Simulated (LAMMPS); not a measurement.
System: Na, space group Im-3m (No. 229).

Input file:
```
units metal
atom_style atomic
boundary p p p
atom_modify map array
read_data data.Na
pair_style meam
pair_coeff * * library.meam Na NULL Na
neighbor 2.0 bin
neigh_modify every 1 delay 0 check yes one 10000 page 200000
thermo_style custom step temp pe ke etotal press pxx pyy pzz pyz pxz pxy lx ly lz xy xz yz fmax
thermo_modify norm no format float %.10g
thermo 1
dump d all custom 1 dump.txt id type xsu ysu zsu fx fy fz
dump_modify d sort id format float %.9g
run 0
undump d
thermo 0
thermo_style custom step pe press vol pxx pyy pzz pyz pxz pxy fmax
thermo_modify norm no format float %.10g
change_box all x scale 0.979586108716 y scale 0.979586108716 z scale 0.979586108716 xy final $(xy*0.979586108716) xz final $(xz*0.979586108716) yz final $(yz*0.979586108716) remap units box
run 0
print "eos $(vol/atoms:%.8f) $(pe/atoms:%.9f) $(press:%.4f)"
change_box all x scale 1.007042485551 y scale 1.007042485551 z scale 1.007042485551 xy final $(xy*1.007042485551) xz final $(xz*1.007042485551) yz final $(yz*1.007042485551) remap units box
run 0
print "eos $(vol/atoms:%.8f) $(pe/atoms:%.9f) $(press:%.4f)"
change_box all x scale 1.006896769663 y scale 1.006896769663 z scale 1.006896769663 xy final $(xy*1.006896769663) xz final $(xz*1.006896769663) yz final $(yz*1.006896769663) remap units box
run 0
print "eos $(vol/atoms:%.8f) $(pe/atoms:%.9f) $(press:%.4f)"
change_box all x scale 1.006756961724 y scale 1.006756961724 z scale 1.006756961724 xy final $(xy*1.006756961724) xz final $(xz*1.006756961724) yz final $(yz*1.006756961724) remap units box
run 0
print "eos $(vol/atoms:%.8f) $(pe/atoms:%.9f) $(press:%.4f)"
change_box all x scale 1.006622709560 y scale 1.006622709560 z scale 1.006622709560 xy final $(xy*1.006622709560) xz final $(xz*1.006622709560) yz final $(yz*1.006622709560) remap units box
run 0
print "eos $(vol/atoms:%.8f) $(pe/atoms:%.9f) $(press:%.4f)"
change_box all x scale 1.006493688448 y scale 1.006493688448 z scale 1.006493688448 xy final $(xy*1.006493688448) xz final $(xz*1.006493688448) yz final $(yz*1.006493688448) remap units box
run 0
print "eos $(vol/atoms:%.8f) $(pe/atoms:%.9f) $(press:%.4f)"
change_box all x scale 1.006369598483 y scale 1.006369598483 z scale 1.006369598483 xy final $(xy*1.006369598483) xz final $(xz*1.006369598483) yz final $(yz*1.006369598483) remap units box
run 0
print "eos $(vol/atoms:%.8f) $(pe/atoms:%.9f) $(press:%.4f)"
```

Command:
```bash
lmp -in in.lammps -log none -nocite
```

Computed with LAMMPS 22 Jul 2025 update 4: interatomic potential or force field; energies at scaled volumes of the given cell, shape and fractions fixed unless a setting frees them, counted from the fit's minimum, third-order Birch-Murnaghan fit.

method MEAM; potentials library.meam.

Predict the energy against volume. The volume takes the values 36.90, 37.69, 38.47, 39.26, 40.04, 40.83, 41.61 Å³/atom.

A third-order Birch–Murnaghan fit gives V0 = 39.50 Å³/atom, B0 = 6.8 GPa and B′ = 3.4. The energy is 4.00 meV/atom at volume 36.90 Å³/atom and 2.19 meV/atom at 41.61 Å³/atom; the lowest computed point is at volume 39.26 Å³/atom (0.03 meV/atom).

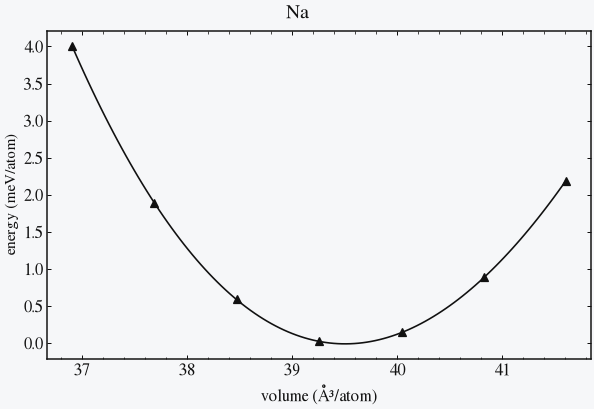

Run time: a run of the LAMMPS calculation behind this took 0.09 s (wall time) on one thread of Arm Neoverse V1. The host was shared with other jobs, which can slow a run.
